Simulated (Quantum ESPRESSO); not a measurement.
# Monolayer H-MoS2: surface electronic structure, part 8 of 9

Wanted: the bands by layer, the work function or ionisation potential, and valence spectra of monolayer H-MoS2.

What experiments report for this system:
- Band energy, valence band maximum at K above that at Gamma: 0.16 eV (scanning tunnelling spectroscopy; monolayer grown on HOPG; 77 K; Difference of STS thresholds assigned to K and Gamma; monolayer on graphite). “Determination of band alignment in the single-layer MoS2/WSe2 heterojunction”, 2015, pmc:4518320.
- Spin–orbit splitting, valence band splitting at K: 144 meV (ARPES, EDC fit, hv=31 eV; MBE-grown epitaxial monolayer islands on graphene/Ir(111); 20 K; From a fit to the energy distribution curve at K; supported on graphene/Ir(111)). “Narrow photoluminescence peak of epitaxial MoS2 on graphene/Ir(111)”, 2018, arxiv:1809.01886.
- Spin–orbit splitting, valence band splitting at K: 145 meV (ARPES; epitaxial monolayer on gold; Literature value cited from ref. 46; epitaxial monolayer on gold, substrate interaction possible). Quoted in “Excitons, trions and Rydberg states in monolayer MoS2 revealed by low temperature photocurrent spectroscopy”, 2020, arxiv:2004.02526.

Quantum ESPRESSO 7.5; DFT, PBE, plane waves, ultrasoft GBRV pseudopotentials, scalar-relativistic (the session's first sound run).

So far. Step 2 (The crystal that the slab is cut from: self-consistent …): At this level the gap is 0.96 eV on the k-mesh of the self-consistent run, which can miss the band edges.

## (9) Bands by layer (continued)

States with weight above 0.08 nearest the zero at K of the zone, within the window kept, -5.9 to 4.2 eV (levels that the program groups as degenerate share a row):

| E (eV) | weight, total | weight, top | weight, middle |
| --- | --- | --- | --- |
| -5.49 | 1.00 | 0.25 | 0.11 |
| -4.65 | 1.00 | 0.32 | 0.05 |
| -4.12 | 1.00 | 0.29 | 0.14 |
| -3.56 | 1.00 | 0.27 | 0.28 |
| -2.92 | 1.00 | 0.39 | 0.02 |
| -2.21 | 1.00 | 0.30 | 0.11 |
| 0.00 | 1.00 | 0.11 | 0.59 |
| 1.78 | 1.00 | 0.06 | 0.49 |
| 3.04 | 1.00 | 0.29 | 0.20 |
| 3.62 | 1.00 | 0.15 | 0.49 |

States with weight above 0.08 nearest the zero at Γ of the zone, within the window kept, -5.9 to 4.2 eV (levels that the program groups as degenerate share a row):

| E (eV) | weight, total | weight, top | weight, middle |
| --- | --- | --- | --- |
| -5.69 | 1.00 | 0.21 | 0.36 |
| -2.58 | 2.00 | 0.25 | 0.91 |
| -1.86 | 1.00 | 0.31 | 0.05 |
| -1.45 | 2.00 | 0.39 | 0.34 |
| -0.08 | 1.00 | 0.23 | 0.20 |
| 2.84 | 2.00 | 0.57 | 0.27 |
| 3.08 | 2.00 | 0.68 | 0.44 |

States with weight above 0.08 nearest the zero at M of the zone, within the window kept, -5.9 to 4.2 eV (levels that the program groups as degenerate share a row):

| E (eV) | weight, total | weight, top | weight, middle |
| --- | --- | --- | --- |
| -5.85 | 1.00 | 0.29 | 0.14 |
| -4.87 | 1.00 | 0.34 | 0.05 |
| -4.11 | 1.00 | 0.24 | 0.31 |
| -3.16 | 1.00 | 0.21 | 0.14 |
| -1.93 | 1.00 | 0.33 | 0.08 |
| -0.91 | 1.00 | 0.33 | 0.08 |
| -0.64 | 1.00 | 0.18 | 0.33 |
| 2.35 | 1.00 | 0.05 | 0.73 |
| 2.85 | 1.00 | 0.11 | 0.48 |
| 3.91 | 1.00 | 0.21 | 0.17 |

## (10) With spin–orbit coupling: self-consistent run

This step: DFT, PBE, plane waves, norm-conserving PseudoDojo pseudopotentials, with spin-orbit coupling (Quantum ESPRESSO 7.5).

Spin–orbit coupling splits and shifts levels of heavy atoms, so the bands are solved again with spinors.

scf.in reads:

```
&control
  calculation = 'scf'
  prefix = 'pes'
  outdir = './tmp'
  pseudo_dir = './pp'
  tprnfor = .true.
/
&system
  ibrav = 0
  nat = 3
  ntyp = 2
  ecutwfc = 80.0
  ecutrho = 320.0
  occupations = 'smearing'
  nbnd = 42
  smearing = 'fd'
  degauss = 0.00147
  noncolin = .true.
  lspinorb = .true.
/
&electrons
  conv_thr = 3e-09
  mixing_beta = 0.3
  electron_maxstep = 120
  mixing_mode = 'local-TF'
/
ATOMIC_SPECIES
S 32.0600 S.upf
Mo 95.9500 Mo.upf
CELL_PARAMETERS angstrom
 3.152601260 0.000000000 0.000000000
 -1.576300630 2.730232780 0.000000000
 0.000000000 0.000000000 18.081150000
ATOMIC_POSITIONS crystal
S 0.000000000 0.000000000 0.586607180
Mo 0.666666670 0.333333330 0.499942170
S 0.000000000 0.000000000 0.413280580
K_POINTS automatic
12 12 1 0 0 0
```

Command:

```bash
$ OMP_NUM_THREADS=1 mpirun -n 8 pw.x -nk 8 -in scf.in > scf.out
```

The log of the run:

```text
[banner, memory and clock lines left out]
Program PWSCF v.7.5 starts

          URL

     Message from routine setup:
     using ibrav=0 with symmetry is DISCOURAGED, use correct ibrav instead

     G-vector sticks info

     bravais-lattice index     =            0
     lattice parameter (alat)  =       5.9576  a.u.
     unit-cell volume          =    1050.2468 (a.u.)^3
     number of atoms/cell      =            3
     number of atomic types    =            2
     number of electrons       =        26.00
     number of Kohn-Sham states=           42
     kinetic-energy cutoff     =      80.0000  Ry
     charge density cutoff     =     320.0000  Ry
     scf convergence threshold =      3.0E-09
     mixing beta               =       0.3000
     number of iterations used =            8  local-TF  mixing
     Exchange-correlation= PBE
                           (   1   4   3   4   0   0   0)
     Non magnetic calculation with spin-orbit

     celldm(1)=   5.957553  celldm(2)=   0.000000  celldm(3)=   0.000000
     celldm(4)=   0.000000  celldm(5)=   0.000000  celldm(6)=   0.000000

     crystal axes: (cart. coord. in units of alat)
               a(1) = (   1.000000   0.000000   0.000000 )
               a(2) = (  -0.500000   0.866025   0.000000 )
               a(3) = (   0.000000   0.000000   5.735311 )

     reciprocal axes: (cart. coord. in units 2 pi/alat)
               b(1) = (  1.000000  0.577350 -0.000000 )
               b(2) = (  0.000000  1.154701  0.000000 )
               b(3) = (  0.000000 -0.000000  0.174358 )

     PseudoPot. # 1 for S  read from file:
     ./pp/S.upf
     Pseudo is Norm-conserving + core correction, Zval =  6.0
     Generated using ONCVPSP code by D. R. Hamann
     Using radial grid of 1146 points, 10 beta functions with:
                l(1) =   0
                l(2) =   0
                l(3) =   1
                l(4) =   1
                l(5) =   1
                l(6) =   1
                l(7) =   2
                l(8) =   2
                l(9) =   2
               l(10) =   2

     PseudoPot. # 2 for Mo read from file:
     ./pp/Mo.upf
     Pseudo is Norm-conserving + core correction, Zval = 14.0
     Generated using ONCVPSP code by D. R. Hamann
     Using radial grid of 1640 points, 10 beta functions with:
                l(1) =   0
                l(2) =   0
                l(3) =   1
                l(4) =   1
                l(5) =   1
                l(6) =   1
                l(7) =   2
                l(8) =   2
                l(9) =   2
               l(10) =   2

     atomic species   valence    mass     pseudopotential
     S                 6.00    32.06000     S ( 1.00)
     Mo               14.00    95.95000     Mo( 1.00)

      6 Sym. Ops. (no inversion) found

   Cartesian axes

     site n.     atom                  positions (alat units)
         1        S      tau(   1) = (   0.0000000   0.0000000   3.3643749  )
         2        Mo     tau(   2) = (   0.5000000   0.2886751   2.8673240  )
         3        S      tau(   3) = (   0.0000000   0.0000000   2.3702928  )

     number of k points=    19  Fermi-Dirac smearing, width (Ry)=  0.0015
                       cart. coord. in units 2pi/alat
        k(    1) = (   0.0000000   0.0000000   0.0000000), wk =   0.0069444
        k(    2) = (   0.0000000   0.0962250   0.0000000), wk =   0.0416667
        k(    3) = (   0.0000000   0.1924501   0.0000000), wk =   0.0416667
        k(    4) = (   0.0000000   0.2886751   0.0000000), wk =   0.0416667
        k(    5) = (   0.0000000   0.3849002   0.0000000), wk =   0.0416667
        k(    6) = (   0.0000000   0.4811252   0.0000000), wk =   0.0416667
        k(    7) = (   0.0000000  -0.5773503   0.0000000), wk =   0.0208333
        k(    8) = (   0.0833333   0.1443376   0.0000000), wk =   0.0416667
        k(    9) = (   0.0833333   0.2405626   0.0000000), wk =   0.0833333
        k(   10) = (   0.0833333   0.3367877   0.0000000), wk =   0.0833333
        k(   11) = (   0.0833333   0.4330127   0.0000000), wk =   0.0833333
        k(   12) = (   0.0833333   0.5292377   0.0000000), wk =   0.0833333
        k(   13) = (   0.1666667   0.2886751   0.0000000), wk =   0.0416667
        k(   14) = (   0.1666667   0.3849002   0.0000000), wk =   0.0833333
        k(   15) = (   0.1666667   0.4811252   0.0000000), wk =   0.0833333
        k(   16) = (   0.1666667   0.5773503   0.0000000), wk =   0.0416667
        k(   17) = (   0.2500000   0.4330127   0.0000000), wk =   0.0416667
        k(   18) = (   0.2500000   0.5292377   0.0000000), wk =   0.0833333
        k(   19) = (   0.3333333   0.5773503   0.0000000), wk =   0.0138889

     Dense  grid:   101355 G-vectors     FFT dimensions: (  36,  36, 200)

     Initial potential from superposition of free atoms

     starting charge      25.9985, renormalised to      26.0000

     negative rho (up, down):  2.171E-05 0.000E+00
     Starting wfcs are   36 randomized atomic wfcs +    6 random wfcs

     per-process dynamical memory:   179.2 Mb

     Self-consistent Calculation

     iteration #  1     ecut=    80.00 Ry     beta= 0.30
     Davidson diagonalization with overlap
     ethr =  1.00E-02,  avg # of iterations =  6.9

     total energy              =    -184.91449391 Ry
     estimated scf accuracy    <       0.43321608 Ry

     iteration #  2     ecut=    80.00 Ry     beta= 0.30
     Davidson diagonalization with overlap
     ethr =  1.67E-03,  avg # of iterations =  1.3

     total energy              =    -184.86325402 Ry
     estimated scf accuracy    <       0.17339651 Ry

     iteration #  3     ecut=    80.00 Ry     beta= 0.30
     Davidson diagonalization with overlap
     ethr =  6.67E-04,  avg # of iterations =  3.0

     total energy              =    -184.88722821 Ry
     estimated scf accuracy    <       0.02134379 Ry

     iteration #  4     ecut=    80.00 Ry     beta= 0.30
     Davidson diagonalization with overlap
     ethr =  8.21E-05,  avg # of iterations =  6.1

     total energy              =    -184.88360941 Ry
     estimated scf accuracy    <       0.02310428 Ry

     iteration #  5     ecut=    80.00 Ry     beta= 0.30
     Davidson diagonalization with overlap
     ethr =  8.21E-05,  avg # of iterations =  2.0

     total energy              =    -184.88763756 Ry
     estimated scf accuracy    <       0.00141605 Ry

     iteration #  6     ecut=    80.00 Ry     beta= 0.30
     Davidson diagonalization with overlap
     ethr =  5.45E-06,  avg # of iterations =  6.7

     total energy              =    -184.88724795 Ry
     estimated scf accuracy    <       0.00114945 Ry

     iteration #  7     ecut=    80.00 Ry     beta= 0.30
     Davidson diagonalization with overlap
     ethr =  4.42E-06,  avg # of iterations =  4.1

     total energy              =    -184.88748326 Ry
     estimated scf accuracy    <       0.00033159 Ry

     iteration #  8     ecut=    80.00 Ry     beta= 0.30
     Davidson diagonalization with overlap
     ethr =  1.28E-06,  avg # of iterations =  5.4

     negative rho (up, down):  1.126E-04 0.000E+00

     total energy              =    -184.88724935 Ry
     estimated scf accuracy    <       0.00069733 Ry

     iteration #  9     ecut=    80.00 Ry     beta= 0.30
     Davidson diagonalization with overlap
     ethr =  1.28E-06,  avg # of iterations =  3.7

     negative rho (up, down):  4.601E-04 0.000E+00

     total energy              =    -184.88744834 Ry
     estimated scf accuracy    <       0.00006620 Ry

     iteration # 10     ecut=    80.00 Ry     beta= 0.30
     Davidson diagonalization with overlap
     ethr =  2.55E-07,  avg # of iterations =  5.6

     negative rho (up, down):  3.539E-04 0.000E+00

     total energy              =    -184.88744923 Ry
     estimated scf accuracy    <       0.00001965 Ry

     iteration # 11     ecut=    80.00 Ry     beta= 0.30
     Davidson diagonalization with overlap
     ethr =  7.56E-08,  avg # of iterations =  3.2

     negative rho (up, down):  2.357E-05 0.000E+00

     total energy              =    -184.88745066 Ry
     estimated scf accuracy    <       0.00000357 Ry

     iteration # 12     ecut=    80.00 Ry     beta= 0.30
     Davidson diagonalization with overlap
     ethr =  1.37E-08,  avg # of iterations =  6.9

     negative rho (up, down):  9.935E-06 0.000E+00

     total energy              =    -184.88745167 Ry
     estimated scf accuracy    <       0.00000010 Ry

     iteration # 13     ecut=    80.00 Ry     beta= 0.30
     Davidson diagonalization with overlap
     ethr =  3.92E-10,  avg # of iterations =  4.8

     total energy              =    -184.88745182 Ry
     estimated scf accuracy    <       0.00000005 Ry

     iteration # 14     ecut=    80.00 Ry     beta= 0.30
     Davidson diagonalization with overlap
     ethr =  2.00E-10,  avg # of iterations =  1.7

     negative rho (up, down):  2.747E-07 0.000E+00

     total energy              =    -184.88745185 Ry
     estimated scf accuracy    <          8.6E-09 Ry

     iteration # 15     ecut=    80.00 Ry     beta= 0.30
     Davidson diagonalization with overlap
     ethr =  3.32E-11,  avg # of iterations =  2.3

     End of self-consistent calculation

          k = 0.0000 0.0000 0.0000 ( 12799 PWs)   bands (ev):

   -61.1365 -61.1365 -36.8644 -36.8644 -34.4446 -34.4446 -34.2709 -34.2709
   -14.5013 -14.5013 -13.1915 -13.1915  -6.0155  -6.0155  -2.9383  -2.9383
    -2.8718  -2.8718  -2.1786  -2.1786  -1.8193  -1.8193  -1.7338  -1.7338
    -0.4036  -0.4036   2.4765   2.4765   2.5560   2.5560   2.7591   2.7591
     2.7619   2.7619   5.0572   5.0572   5.3208   5.3208   5.9812   5.9812
     6.4173   6.4173

          k = 0.0000 0.0962 0.0000 ( 12777 PWs)   bands (ev):

   -61.1337 -61.1337 -36.8718 -36.8718 -34.4480 -34.4480 -34.2893 -34.2893
   -14.3948 -14.3948 -13.1472 -13.1472  -5.8942  -5.8942  -3.1432  -3.1432
    -2.7935  -2.7935  -2.6305  -2.6305  -1.9465  -1.9465  -1.4871  -1.4871
    -0.4475  -0.4475   2.3696   2.3697   2.4630   2.4631   2.6323   2.6323
     2.7165   2.7165   5.2315   5.2315   5.4587   5.4587   6.2928   6.2928
     6.7266   6.7266

          k = 0.0000 0.1925 0.0000 ( 12739 PWs)   bands (ev):

   -61.1259 -61.1259 -36.8926 -36.8926 -34.4609 -34.4609 -34.3344 -34.3344
   -14.0919 -14.0919 -13.0212 -13.0212  -5.5895  -5.5895  -3.6801  -3.6801
    -3.2853  -3.2853  -2.4850  -2.4849  -2.3402  -2.3401  -1.4175  -1.4174
    -0.6628  -0.6628   1.9829   1.9830   2.3170   2.3171   2.3709   2.3709
     3.1220   3.1220   5.6517   5.6517   5.8593   5.8593   6.7661   6.7661
     7.7395   7.7395

          k = 0.0000 0.2887 0.0000 ( 12729 PWs)   bands (ev):

   -61.1153 -61.1153 -36.9223 -36.9223 -34.4942 -34.4942 -34.3775 -34.3775
[...]
8.3106   8.3106

          k = 0.0000 0.3849 0.0000 ( 12679 PWs)   bands (ev):

[...]
8.1332   8.1332

          k = 0.0000 0.4811 0.0000 ( 12660 PWs)   bands (ev):

[...]
8.4705   8.4705

          k = 0.0000-0.5774 0.0000 ( 12634 PWs)   bands (ev):

[...]
8.6711   8.6711

          k = 0.0833 0.1443 0.0000 ( 12749 PWs)   bands (ev):

[...]
7.4618   7.4656

          k = 0.0833 0.2406 0.0000 ( 12703 PWs)   bands (ev):

[...]
8.4673   8.4675

          k = 0.0833 0.3368 0.0000 ( 12703 PWs)   bands (ev):

[...]
8.2289   8.2357

          k = 0.0833 0.4330 0.0000 ( 12666 PWs)   bands (ev):

[...]
8.4749   8.4825

          k = 0.0833 0.5292 0.0000 ( 12649 PWs)   bands (ev):

[...]
8.7257   8.7292

          k = 0.1667 0.2887 0.0000 ( 12739 PWs)   bands (ev):

[...]
8.6568   8.6700

          k = 0.1667 0.3849 0.0000 ( 12692 PWs)   bands (ev):

[...]
8.6023   8.6050

          k = 0.1667 0.4811 0.0000 ( 12666 PWs)   bands (ev):

[...]
9.2226   9.3016

          k = 0.1667 0.5774 0.0000 ( 12660 PWs)   bands (ev):

[...]
9.1434   9.1762

          k = 0.2500 0.4330 0.0000 ( 12670 PWs)   bands (ev):

[...]
9.0140   9.0436

          k = 0.2500 0.5292 0.0000 ( 12656 PWs)   bands (ev):

[...]
-4.1819  -4.1723  -3.5781  -3.5349  -3.4248  -3.3849  -2.3392  -2.3343
    -0.5794  -0.4527   1.6799   1.7000   2.8057   2.8213   2.9957   3.1248
     4.4916   4.5627   6.7097   6.7595   7.8750   7.9464   8.9795   8.9861
     9.6119   9.6326

          k = 0.3333 0.5774 0.0000 ( 12666 PWs)   bands (ev):

   -61.0886 -61.0886 -37.0094 -36.9842 -34.6043 -34.5526 -34.4895 -34.4730
   -12.2918 -12.2333 -12.2293 -12.2272  -5.8230  -5.8161  -4.9984  -4.9629
    -4.4812  -4.4221  -3.8941  -3.8751  -3.2715  -3.2216  -2.5435  -2.5202
    -0.3966  -0.2506   1.4547   1.4575   2.6965   2.7290   3.2335   3.3759
     4.6538   4.7375   6.9151   7.0354   7.2713   7.2744   9.2748   9.2830
    10.1604  10.1895

     the Fermi energy is     0.3030 ev

!    total energy              =    -184.88745185 Ry
     estimated scf accuracy    <          2.9E-10 Ry
     smearing contrib. (-TS)   =      -0.00000000 Ry
     internal energy E=F+TS    =    -184.88745185 Ry

     The total energy is F=E-TS. E is the sum of the following terms:
     one-electron contribution =    -975.66357202 Ry
     hartree contribution      =     488.81698197 Ry
     xc contribution           =     -33.38213489 Ry
     ewald contribution        =     335.34127309 Ry

     convergence has been achieved in  15 iterations

     Forces acting on atoms (cartesian axes, Ry/au):

     atom    1 type  1   force =     0.00000000    0.00000000    0.00543995
     atom    2 type  2   force =     0.00000000    0.00000000    0.00003712
     atom    3 type  1   force =     0.00000000    0.00000000   -0.00547707

     Total force =     0.007720     Total SCF correction =     0.000028

     XML data file, charge density, pseudopotentials, collected wavefunctions

                                        0.00s GPU  (     213 calls)
```

The job ended after 3 min (8 MPI ranks of Arm Neoverse N1, shared host; 24 min of CPU time).

Numbers from this step:

```yaml
free_energy: -2515.5219 eV
fermi_energy: 0.3030 eV
gap_on_the_k_mesh: 1.705 eV
```

## (11) With spin–orbit coupling: planar potential

pp.x writes the bare plus Hartree potential and average.x takes its planar mean, whose flat part in the vacuum is the vacuum level.

pp.in reads:

```
&inputpp
  prefix = 'pes'
  outdir = './tmp'
  filplot = 'v.dat'
  plot_num = 11
/
```

average.in reads:

```
1
v.dat
1.0
400
3
3.779
```

Command:

```bash
$ OMP_NUM_THREADS=1 pp.x -in pp.in > pp.out
$ OMP_NUM_THREADS=1 average.x < average.in > average.out
```

The log of the run:

```text
[banner, memory and clock lines left out]
Program POST-PROC v.7.5 starts

          URL

     ./tmp/pes.save/

     IMPORTANT: XC functional enforced from input :
     Exchange-correlation= PBE
                           (   1   4   3   4   0   0   0)
     Any further DFT definition will be discarded
     Please, verify this is what you really want

     G-vector sticks info

     Calling punch_plot, plot_num =  11
     Writing data to file  v.dat
     Message from routine chdens:
     namelist plot not found or invalid, exiting
```

It took 2 s on 1 MPI rank.

This step gave:

```
ionisation potential, upper face                                    : 5.840 eV
upper vacuum level less the lowest empty level (Kohn–Sham affinity) : 4.135 eV
ionisation potential, lower face                                    : 5.840 eV
```

From the valence-band maximum. The planar mean, electrostatic potential by z:

| z (Å) | planar mean, electrostatic potential (eV) |
| --- | --- |
| 0 | 5.84 |
| 2 | 5.84 |
| 4 | 5.84 |
| 6 | 5.34 |
| 8 | -6.87 |
| 10 | -6.06 |
| 12 | 5.20 |
| 14 | 5.84 |
| 16 | 5.84 |
| 18 | 5.84 |

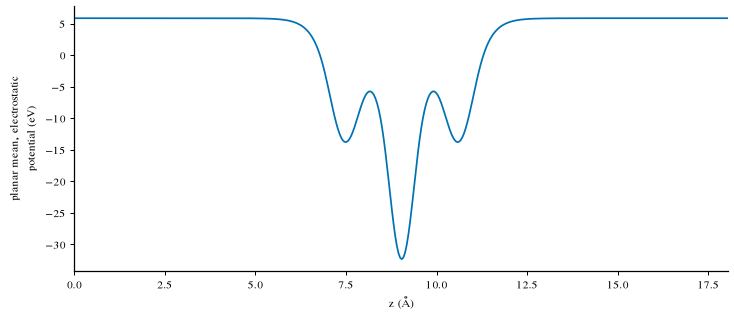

Planar mean, electrostatic potential, plotted against z.

(Continued in part 9 of 9.)

[Logs are printed without paths, hosts, clocks, repeated set-up lines and the standing remarks that a program may print on its own settings, such as how far it seeks lower states.]

[Hosts, paths, dates, database ids (printed as entryN), source tags and the programs' standing remarks are cut or masked in the printed files.]

[Maps of the electrostatic potential energy from the unnamed code leave out the sawtooth potential of an applied field or a dipole correction, so their vacuum need not be flat; work functions include it.]
